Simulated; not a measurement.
**C7H14: single points with varied inputs**

How do the results and run time of C7H14 respond when the settings are drawn wide?

Program: an electronic-structure code, Gaussian basis. Level of theory: the settings change from run to run. These are calculated values, not measurements.

### 1 The molecule

An earlier PBE0-D4 in a triple-zeta def2 set relaxation fixed the geometry.

SMILES `C[C@@H]1CCC[C@H]1C`, 21 atoms, charge 0, spin multiplicity 1.

Atoms are counted from 1 here; the program's logs count them from 0.

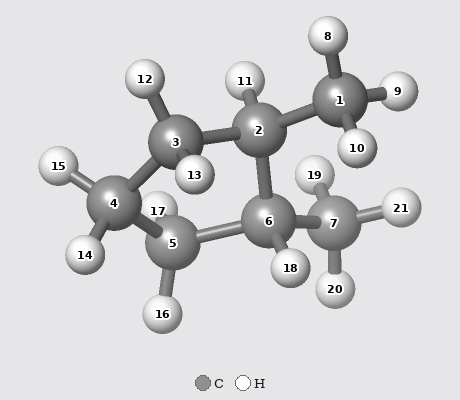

The structure; carbon grey, hydrogen white; atoms are numbered from 1 in the order of the file.

Geometry (Å):

```mol
C7H14
  3D, bonds by distance, orders not assigned

 21 21  0  0  0  0  0  0  0  0999 V2000
    1.1946   -1.6829   -0.6086 C   0  0
    0.0410   -0.7303   -0.3729 C   0  0
   -0.3504    0.0896   -1.6009 C   0  0
   -1.1353    1.2973   -1.0584 C   0  0
   -0.8605    1.3221    0.4568 C   0  0
    0.2939    0.3467    0.6839 C   0  0
    0.4008   -0.1610    2.1068 C   0  0
    0.9629   -2.3999   -1.4006 H   0  0
    1.4401   -2.2545    0.2899 H   0  0
    2.0913   -1.1326   -0.9115 H   0  0
   -0.8360   -1.3079   -0.0444 H   0  0
   -0.9154   -0.4933   -2.3320 H   0  0
    0.5633    0.4253   -2.1039 H   0  0
   -0.8132    2.2225   -1.5406 H   0  0
   -2.2045    1.2006   -1.2588 H   0  0
   -0.6410    2.3237    0.8339 H   0  0
   -1.7370    0.9640    1.0078 H   0  0
    1.2346    0.8494    0.4145 H   0  0
   -0.5125   -0.6917    2.3950 H   0  0
    0.5424    0.6615    2.8129 H   0  0
    1.2411   -0.8486    2.2312 H   0  0
  1  2  8  0
  2  3  8  0
  3  4  8  0
  4  5  8  0
  5  6  8  0
  6  7  8  0
  1  8  8  0
  1  9  8  0
  1 10  8  0
  2 11  8  0
  3 12  8  0
  3 13  8  0
  4 14  8  0
  4 15  8  0
  5 16  8  0
  5 17  8  0
  6 18  8  0
  7 19  8  0
  7 20  8  0
  7 21  8  0
  2  6  8  0
M  END
```

### 2 B97/def2-SVPD

Options: relativity set to none, high accuracy.

File in.yaml:

```yaml
crystal:
  periodic: [false, false, false]
  atoms:
    - {symbol: C, position_ang: [1.194582, -1.682899, -0.608633]}
    - {symbol: C, position_ang: [0.040957, -0.730320, -0.372917]}
    - {symbol: C, position_ang: [-0.350412, 0.089599, -1.600874]}
    - {symbol: C, position_ang: [-1.135332, 1.297253, -1.058398]}
    - {symbol: C, position_ang: [-0.860475, 1.322144, 0.456761]}
    - {symbol: C, position_ang: [0.293857, 0.346669, 0.683873]}
    - {symbol: C, position_ang: [0.400793, -0.161006, 2.106820]}
    - {symbol: H, position_ang: [0.962882, -2.399885, -1.400643]}
    - {symbol: H, position_ang: [1.440079, -2.254473, 0.289900]}
    - {symbol: H, position_ang: [2.091336, -1.132611, -0.911546]}
    - {symbol: H, position_ang: [-0.835969, -1.307914, -0.044408]}
    - {symbol: H, position_ang: [-0.915437, -0.493328, -2.331965]}
    - {symbol: H, position_ang: [0.563315, 0.425303, -2.103890]}
    - {symbol: H, position_ang: [-0.813245, 2.222532, -1.540575]}
    - {symbol: H, position_ang: [-2.204474, 1.200611, -1.258780]}
    - {symbol: H, position_ang: [-0.640983, 2.323676, 0.833908]}
    - {symbol: H, position_ang: [-1.737040, 0.963975, 1.007779]}
    - {symbol: H, position_ang: [1.234614, 0.849434, 0.414485]}
    - {symbol: H, position_ang: [-0.512489, -0.691691, 2.394955]}
    - {symbol: H, position_ang: [0.542352, 0.661488, 2.812883]}
    - {symbol: H, position_ang: [1.241108, -0.848557, 2.231244]}
basis:
  gaussian: {orbitals: def2-SVPD}
hamiltonian: {xc: {name: B97}, pseudopotentials: {relativity: none}}
accuracy: high
output: {forces: true}
```

The run is started by

```bash
> dft run in.yaml --threads 2 --pin off --events-out ev --progress --plain --max-ram 32768MiB --backend cpu
```

Standard output:

```text
Functional definition: B97
  name "B97"
  cite "Becke, J. Chem. Phys. 107, 8554 (1997) doi:10.1063/1.475007"
  parameter cx = 0.1943
  parameter cx0 = 0.8094
  parameter cx1 = 0.5073
  parameter cx2 = 0.7481
  parameter css0 = 0.1737
  parameter css1 = 2.3487
  parameter css2 = -2.4868
  parameter cos0 = 0.9454
  parameter cos1 = 0.7471
  parameter cos2 = -4.5961
  exchange = spin_sum(e_x_unif_s*poly(b97_u_x, cx0, cx1, cx2)) + cx*exact_x
  correlation = spin_sum(e_c_pw_same_spin*poly(b97_u_same, css0, css1, css2))
      + integral(e_c_pw_opposite_spin*poly(b97_u_opposite, cos0, cos1, cos2))
5106 factors; integrals over basis functions are off by at most 3.2e-9 eV
mean field evaluation 1: about -7467.3959 eV, gradient 7.2e1 eV
mean field evaluation 2: about -7457.0935 eV, gradient 9.5e1 eV
mean field evaluation 4: about -7480.4212 eV, gradient 4.4e0 eV
mean field evaluation 8: about -7480.6636 eV, gradient 1.1e-1 eV
mean field evaluation 16: about -7480.6636 eV, gradient 4.4e-5 eV
mean field -7480.66362236 eV, -274.9093175458 hartree, gradient 4.3e-8 eV, S^2 0.000000; 0 other end points of the search recorded, 0 dependent functions left out
the calculation of the forces begins
reference -7480.66362572 eV, -274.9093176693 hartree; 28, 28 occupied and 224, 224 virtual orbitals, 5106 factors
Total energy: -7480.66362572 eV, -274.9093176693 hartree
Atom 0 at     1.194582    -1.682899    -0.608633 Å, force     0.092448    -0.131384    -0.017527 eV/Å
Atom 1 at     0.040957    -0.730320    -0.372917 Å, force     0.014335    -0.131546    -0.022892 eV/Å
Atom 2 at    -0.350412     0.089599    -1.600874 Å, force    -0.048031    -0.023417    -0.192018 eV/Å
Atom 3 at    -1.135332     1.297253    -1.058398 Å, force    -0.089556     0.104808    -0.083925 eV/Å
Atom 4 at    -0.860475     1.322144     0.456761 Å, force    -0.076175     0.166254     0.072828 eV/Å
Atom 5 at     0.293857     0.346669     0.683873 Å, force     0.075322     0.026825     0.107334 eV/Å
Atom 6 at     0.400793    -0.161006     2.106820 Å, force     0.048977    -0.032257     0.150071 eV/Å
Atom 7 at     0.962882    -2.399885    -1.400643 Å, force    -0.050794    -0.193409    -0.203735 eV/Å
Atom 8 at     1.440079    -2.254473     0.289900 Å, force     0.072727    -0.161045     0.216724 eV/Å
Atom 9 at     2.091336    -1.132611    -0.911546 Å, force     0.237698     0.126366    -0.076138 eV/Å
Atom 10 at    -0.835969    -1.307914    -0.044408 Å, force    -0.207470    -0.153631     0.064843 eV/Å
Atom 11 at    -0.915437    -0.493328    -2.331965 Å, force    -0.136574    -0.149640    -0.198034 eV/Å
Atom 12 at     0.563315     0.425303    -2.103890 Å, force     0.212252     0.085682    -0.146985 eV/Å
Atom 13 at    -0.813245     2.222532    -1.540575 Å, force     0.065430     0.257140    -0.128939 eV/Å
Atom 14 at    -2.204474     1.200611    -1.258780 Å, force    -0.285164    -0.011887    -0.072749 eV/Å
Atom 15 at    -0.640983     2.323676     0.833908 Å, force     0.046540     0.258737     0.106594 eV/Å
Atom 16 at    -1.737040     0.963975     1.007779 Å, force    -0.226321    -0.063990     0.137003 eV/Å
Atom 17 at     1.234614     0.849434     0.414485 Å, force     0.226152     0.131316    -0.046531 eV/Å
Atom 18 at    -0.512489    -0.691691     2.394955 Å, force    -0.225516    -0.140112     0.087713 eV/Å
Atom 19 at     0.542352     0.661488     2.812883 Å, force     0.039440     0.206807     0.192832 eV/Å
Atom 20 at     1.241108    -0.848557     2.231244 Å, force     0.214279    -0.171616     0.053530 eV/Å
Dipole moment:    -0.001941     0.002160    -0.002042 e Å
```

Run time: 72 s. Hardware: 2 threads of AMD EPYC 7R13, shared host; peak memory 2.7 GiB.

Largest force 0.295 eV/Å, dipole 0.02 D.

### 3 BCCD(T)/6-31G*

Set apart from the defaults: atoms shaken by 0.08 Å, 4 DIIS vectors, high accuracy.

File in.yaml:

```yaml
crystal:
  periodic: [false, false, false]
  atoms:
    - {symbol: C, position_ang: [1.112760, -1.667967, -0.708079]}
    - {symbol: C, position_ang: [-0.012999, -0.790289, -0.413286]}
    - {symbol: C, position_ang: [-0.373106, 0.111358, -1.640990]}
    - {symbol: C, position_ang: [-1.229214, 1.255116, -1.034608]}
    - {symbol: C, position_ang: [-0.850025, 1.223586, 0.509346]}
    - {symbol: C, position_ang: [0.201599, 0.328881, 0.786862]}
    - {symbol: C, position_ang: [0.428983, -0.148354, 2.218678]}
    - {symbol: H, position_ang: [0.970001, -2.501957, -1.460984]}
    - {symbol: H, position_ang: [1.397364, -2.188734, 0.394745]}
    - {symbol: H, position_ang: [2.041851, -1.092880, -0.972614]}
    - {symbol: H, position_ang: [-0.979460, -1.243092, -0.051184]}
    - {symbol: H, position_ang: [-0.740251, -0.442493, -2.291357]}
    - {symbol: H, position_ang: [0.566408, 0.278506, -2.045908]}
    - {symbol: H, position_ang: [-0.787173, 2.185430, -1.582029]}
    - {symbol: H, position_ang: [-2.013047, 1.177354, -1.268692]}
    - {symbol: H, position_ang: [-0.595895, 2.399226, 0.779469]}
    - {symbol: H, position_ang: [-1.696059, 0.978565, 0.970353]}
    - {symbol: H, position_ang: [1.082199, 0.790495, 0.335693]}
    - {symbol: H, position_ang: [-0.529544, -0.538334, 2.531893]}
    - {symbol: H, position_ang: [0.590032, 0.595769, 2.866927]}
    - {symbol: H, position_ang: [1.293770, -0.838670, 2.193171]}
basis:
  gaussian: {orbitals: "6-31G*"}
hamiltonian: {xc: {name: HF}}
correlation: {method: bccd_t, diis_vectors: 4}
accuracy: high
```

The run is started by

```bash
> dft run in.yaml --threads 2 --pin off --events-out ev --progress --plain --max-ram 32768MiB --backend cuda --devices 0, --max-vram 18GiB
```

Standard output:

```text
Functional definition: HF
  name "HF"
  cite "Fock, Z. Phys. 61, 126 (1930) doi:10.1007/BF01340294"
  parent pbe
  exchange = exact_x
  correlation = 0
3391 factors; integrals over basis functions are off by at most 5.1e-9 eV
mean field evaluation 1: about -7425.5734 eV, gradient 3.7e1 eV
mean field evaluation 2: about -7425.5714 eV, gradient 3.7e1 eV
mean field evaluation 4: about -7429.4850 eV, gradient 4.4e0 eV
mean field evaluation 8: about -7429.5405 eV, gradient 1.2e-4 eV
mean field evaluation 16: about -7429.4914 eV, gradient 4.4e0 eV
mean field -7429.54048451 eV, -273.0305768822 hartree, gradient 2.8e-8 eV, S^2 0.000000; 0 other end points of the search recorded, 0 dependent functions left out
7 core orbitals not correlated: weight in the atoms' cores, before any rotation towards them, 1.000 or more for the frozen orbitals, at most 0.000 for the correlated occupied ones
reference -7429.54048451 eV, -273.0305768822 hartree; 21, 21 occupied and 105, 105 virtual orbitals, 3391 factors
second order -25.14028764 eV of doubles, -0.00000000 eV of singles
cycle   1  -26.41588607 eV  change    -1.3e0 eV  update   1.1e-1
cycle   2  -27.11674957 eV  change   -7.0e-1 eV  update   3.3e-2
cycle   3  -27.24848149 eV  change   -1.3e-1 eV  update   1.3e-2
cycle   4  -27.25300955 eV  change   -4.5e-3 eV  update   3.2e-3
cycle   5  -27.25392627 eV  change   -9.2e-4 eV  update   9.5e-4
cycle   6  -27.25421336 eV  change   -2.9e-4 eV  update   2.5e-4
cycle   7  -27.25427033 eV  change   -5.7e-5 eV  update   7.8e-5
cycle   8  -27.25439021 eV  change   -1.2e-4 eV  update   2.2e-5
cycle   9  -27.25442037 eV  change   -3.0e-5 eV  update   7.0e-6
cycle  10  -27.25443198 eV  change   -1.2e-5 eV  update   2.6e-6
cycle  11  -27.25443580 eV  change   -3.8e-6 eV  update   9.0e-7
cycle  12  -27.25443670 eV  change   -9.0e-7 eV  update   3.6e-7
cycle  13  -27.25443695 eV  change   -2.5e-7 eV  update   1.3e-7
cycle  14  -27.25445255 eV  change   -1.6e-5 eV  update   4.9e-7
cycle  15  -27.25445513 eV  change   -2.6e-6 eV  update   1.5e-7
cycle  16  -27.25445563 eV  change   -5.0e-7 eV  update   4.0e-8
cycle  17  -27.25445569 eV  change   -5.9e-8 eV  update   1.4e-8
cycle  18  -27.25445568 eV  change    1.3e-8 eV  update   5.2e-9
cycle  19  -27.25445568 eV  change  -5.2e-10 eV  update   1.3e-9
perturbative correction -0.92377794 eV, -0.0339482131 hartree
Total energy: -7457.71871812 eV, -274.0661078677 hartree
```

Wall time 8.5 s (1 × H100 (card shared with other runs) with 2 threads of AMD EPYC 7R13, shared host).

### 4 wB97X-V/def2-mTZVP

File in.yaml:

```yaml
crystal:
  periodic: [false, false, false]
  atoms:
    - {symbol: C, position_ang: [1.194582, -1.682899, -0.608633]}
    - {symbol: C, position_ang: [0.040957, -0.730320, -0.372917]}
    - {symbol: C, position_ang: [-0.350412, 0.089599, -1.600874]}
    - {symbol: C, position_ang: [-1.135332, 1.297253, -1.058398]}
    - {symbol: C, position_ang: [-0.860475, 1.322144, 0.456761]}
    - {symbol: C, position_ang: [0.293857, 0.346669, 0.683873]}
    - {symbol: C, position_ang: [0.400793, -0.161006, 2.106820]}
    - {symbol: H, position_ang: [0.962882, -2.399885, -1.400643]}
    - {symbol: H, position_ang: [1.440079, -2.254473, 0.289900]}
    - {symbol: H, position_ang: [2.091336, -1.132611, -0.911546]}
    - {symbol: H, position_ang: [-0.835969, -1.307914, -0.044408]}
    - {symbol: H, position_ang: [-0.915437, -0.493328, -2.331965]}
    - {symbol: H, position_ang: [0.563315, 0.425303, -2.103890]}
    - {symbol: H, position_ang: [-0.813245, 2.222532, -1.540575]}
    - {symbol: H, position_ang: [-2.204474, 1.200611, -1.258780]}
    - {symbol: H, position_ang: [-0.640983, 2.323676, 0.833908]}
    - {symbol: H, position_ang: [-1.737040, 0.963975, 1.007779]}
    - {symbol: H, position_ang: [1.234614, 0.849434, 0.414485]}
    - {symbol: H, position_ang: [-0.512489, -0.691691, 2.394955]}
    - {symbol: H, position_ang: [0.542352, 0.661488, 2.812883]}
    - {symbol: H, position_ang: [1.241108, -0.848557, 2.231244]}
basis:
  gaussian: {orbitals: def2-mTZVP}
hamiltonian: {xc: {name: wB97X-V}}
output: {forces: true}
```

The run is started by

```bash
> dft run in.yaml --threads 2 --pin off --events-out ev --progress --plain --max-ram 32768MiB --backend cpu
```

Standard output:

```text
Functional definition: wB97X-V
  name "wB97X-V"
  cite "Mardirossian & Head-Gordon, Phys. Chem. Chem. Phys. 16, 9904 (2014) doi:10.1039/C3CP54374A"
  cite "Becke, J. Chem. Phys. 107, 8554 (1997) doi:10.1063/1.475007"
  cite "Vydrov & Van Voorhis, J. Chem. Phys. 133, 244103 (2010) doi:10.1063/1.3521275"
  parameter omega = 0.3/bohr
  parameter cx = 0.167
  parameter cx1 = 0.603
  parameter cx2 = 1.194
  parameter css0 = 0.556
  parameter css1 = -0.257
  parameter cos0 = 1.219
  parameter cos1 = -1.850
  parameter b = 6.0
  parameter c = 0.01
  exchange = spin_sum(e_x_unif_sr(omega)*poly(b97_u_x, 1 - cx, cx1, cx2)) + cx*exact_x_sr(omega) + exact_x_lr(omega)
  correlation = spin_sum(e_c_pw_same_spin*poly(b97_u_same, css0, css1))
      + integral(e_c_pw_opposite_spin*poly(b97_u_opposite, cos0, cos1)) + vv10(b, c)
1739 factors; integrals over basis functions are off by at most 1.3e-3 eV
512 factors; integrals over basis functions are off by at most 5.1e-6 eV
mean field evaluation 1: about -7480.3794 eV, gradient 5.7e1 eV
mean field evaluation 2: about -7483.8370 eV, gradient 4.2e1 eV
mean field evaluation 4: about -7487.9678 eV, gradient 1.9e0 eV
mean field evaluation 8: about -7488.2015 eV, gradient 7.3e-2 eV
mean field evaluation 16: about -7488.2015 eV, gradient 2.1e-5 eV
mean field -7488.20148796 eV, -275.1863289973 hartree, gradient 2.1e-5 eV, S^2 0.000000; 0 other end points of the search recorded, 0 dependent functions left out
the calculation of the forces begins
reference -7488.20148551 eV, -275.1863289073 hartree; 28, 28 occupied and 147, 147 virtual orbitals, 1739 factors
Total energy: -7488.20148551 eV, -275.1863289073 hartree
Atom 0 at     1.194582    -1.682899    -0.608633 Å, force     0.127747    -0.091743    -0.028690 eV/Å
Atom 1 at     0.040957    -0.730320    -0.372917 Å, force    -0.141484    -0.081904     0.075788 eV/Å
Atom 2 at    -0.350412     0.089599    -1.600874 Å, force     0.038475    -0.028931    -0.165367 eV/Å
Atom 3 at    -1.135332     1.297253    -1.058398 Å, force    -0.090552     0.101827    -0.081722 eV/Å
Atom 4 at    -0.860475     1.322144     0.456761 Å, force    -0.087533     0.090062     0.114555 eV/Å
Atom 5 at     0.293857     0.346669     0.683873 Å, force     0.156061     0.064216    -0.061402 eV/Å
Atom 6 at     0.400793    -0.161006     2.106820 Å, force     0.000729    -0.056654     0.149715 eV/Å
Atom 7 at     0.962882    -2.399885    -1.400643 Å, force    -0.010782    -0.037175    -0.045485 eV/Å
Atom 8 at     1.440079    -2.254473     0.289900 Å, force     0.015707    -0.033941     0.041766 eV/Å
Atom 9 at     2.091336    -1.132611    -0.911546 Å, force     0.052482     0.021810    -0.012313 eV/Å
Atom 10 at    -0.835969    -1.307914    -0.044408 Å, force    -0.051165    -0.034129     0.012962 eV/Å
Atom 11 at    -0.915437    -0.493328    -2.331965 Å, force    -0.034533    -0.039444    -0.045059 eV/Å
Atom 12 at     0.563315     0.425303    -2.103890 Å, force     0.050807     0.021700    -0.031515 eV/Å
Atom 13 at    -0.813245     2.222532    -1.540575 Å, force     0.019287     0.056131    -0.027352 eV/Å
Atom 14 at    -2.204474     1.200611    -1.258780 Å, force    -0.063200    -0.006672    -0.013773 eV/Å
Atom 15 at    -0.640983     2.323676     0.833908 Å, force     0.015387     0.061857     0.026233 eV/Å
Atom 16 at    -1.737040     0.963975     1.007779 Å, force    -0.053219    -0.018479     0.030210 eV/Å
Atom 17 at     1.234614     0.849434     0.414485 Å, force     0.051509     0.033600    -0.012682 eV/Å
Atom 18 at    -0.512489    -0.691691     2.394955 Å, force    -0.042624    -0.033144     0.021495 eV/Å
Atom 19 at     0.542352     0.661488     2.812883 Å, force     0.004215     0.044779     0.039353 eV/Å
Atom 20 at     1.241108    -0.848557     2.231244 Å, force     0.042687    -0.033767     0.013281 eV/Å
Dipole moment:    -0.001713     0.001901    -0.001764 e Å
```

It took 15 s on 2 threads of AMD EPYC 7R13, shared host.

Largest force 0.180 eV/Å, dipole 0.01 D.

### 5 revPBE0/cc-pVDZ

Set apart from the defaults: D3(BJ) with three-body dispersion, the search for lower states set to light.

Edit in.yaml of step 4 so:

```diff
@@ -25,4 +25,5 @@
 basis:
-  gaussian: {orbitals: def2-mTZVP}
-hamiltonian: {xc: {name: wB97X-V}}
+  gaussian: {orbitals: cc-pVDZ}
+hamiltonian: {xc: {name: revPBE0}, dispersion: d3bjatm}
+scf: {lower_state_search: light}
 output: {forces: true}
```

Launched as before.

Standard output:

```text
Functional definition: revPBE0
  name "revPBE0"
  cite "Zhang & Yang, Phys. Rev. Lett. 80, 890 (1998) doi:10.1103/PhysRevLett.80.890"
  cite "Adamo & Barone, J. Chem. Phys. 110, 6158 (1999) doi:10.1063/1.478522"
  cite "Perdew, Burke & Ernzerhof, Phys. Rev. Lett. 77, 3865 (1996) doi:10.1103/PhysRevLett.77.3865"
  parameter a = 0.25
  parameter kappa = 1.245
  parameter beta = 0.06672455060314922
  exchange = (1 - a)*pbe_x(kappa = kappa, mu = beta*pi^2/3) + a*exact_x
  correlation = pbe_c(beta = beta)
1519 factors; integrals over basis functions are off by at most 1.1e-3 eV
mean field evaluation 1: about -7474.6320 eV, gradient 6.4e1 eV
mean field evaluation 2: about -7470.6968 eV, gradient 7.5e1 eV
mean field evaluation 4: about -7485.1228 eV, gradient 2.7e0 eV
mean field evaluation 8: about -7485.6062 eV, gradient 1.1e-1 eV
mean field evaluation 16: about -7485.6062 eV, gradient 2.1e-5 eV
mean field -7485.60623649 eV, -275.0909552648 hartree, gradient 2.0e-5 eV, S^2 0.000000; 0 other end points of the search recorded, 0 dependent functions left out
the calculation of the forces begins
reference -7485.60627258 eV, -275.0909565910 hartree; 28, 28 occupied and 140, 140 virtual orbitals, 1519 factors
Total energy: -7486.72038305 eV, -275.1318993957 hartree
Atom 0 at     1.194582    -1.682899    -0.608633 Å, force    -0.077675     0.053036     0.019955 eV/Å
Atom 1 at     0.040957    -0.730320    -0.372917 Å, force     0.061970     0.003839    -0.026147 eV/Å
Atom 2 at    -0.350412     0.089599    -1.600874 Å, force    -0.054817     0.041267     0.083405 eV/Å
Atom 3 at    -1.135332     1.297253    -1.058398 Å, force     0.075090    -0.082131     0.069424 eV/Å
Atom 4 at    -0.860475     1.322144     0.456761 Å, force     0.039198    -0.026379    -0.098848 eV/Å
Atom 5 at     0.293857     0.346669     0.683873 Å, force    -0.043069    -0.026462     0.044727 eV/Å
Atom 6 at     0.400793    -0.161006     2.106820 Å, force     0.003215     0.033307    -0.090602 eV/Å
Atom 7 at     0.962882    -2.399885    -1.400643 Å, force    -0.060178    -0.180549    -0.204543 eV/Å
Atom 8 at     1.440079    -2.254473     0.289900 Å, force     0.062851    -0.141550     0.223847 eV/Å
Atom 9 at     2.091336    -1.132611    -0.911546 Å, force     0.230630     0.132404    -0.072053 eV/Å
Atom 10 at    -0.835969    -1.307914    -0.044408 Å, force    -0.196024    -0.123754     0.069482 eV/Å
Atom 11 at    -0.915437    -0.493328    -2.331965 Å, force    -0.134325    -0.148393    -0.181054 eV/Å
Atom 12 at     0.563315     0.425303    -2.103890 Å, force     0.217877     0.083079    -0.114739 eV/Å
Atom 13 at    -0.813245     2.222532    -1.540575 Å, force     0.084772     0.237170    -0.126772 eV/Å
Atom 14 at    -2.204474     1.200611    -1.258780 Å, force    -0.276317    -0.024222    -0.049006 eV/Å
Atom 15 at    -0.640983     2.323676     0.833908 Å, force     0.055037     0.244876     0.099721 eV/Å
Atom 16 at    -1.737040     0.963975     1.007779 Å, force    -0.208971    -0.089872     0.127040 eV/Å
Atom 17 at     1.234614     0.849434     0.414485 Å, force     0.203944     0.114168    -0.062040 eV/Å
Atom 18 at    -0.512489    -0.691691     2.394955 Å, force    -0.224780    -0.139130     0.077642 eV/Å
Atom 19 at     0.542352     0.661488     2.812883 Å, force     0.033452     0.211910     0.179095 eV/Å
Atom 20 at     1.241108    -0.848557     2.231244 Å, force     0.208121    -0.172613     0.031467 eV/Å
Dipole moment:     0.002496    -0.002958     0.002140 e Å
```

Run time: 5.5 s. Hardware: 2 threads of AMD EPYC 7R13, shared host.

Largest force 0.282 eV/Å, dipole 0.02 D.

(Continued in part 2 of 2.)
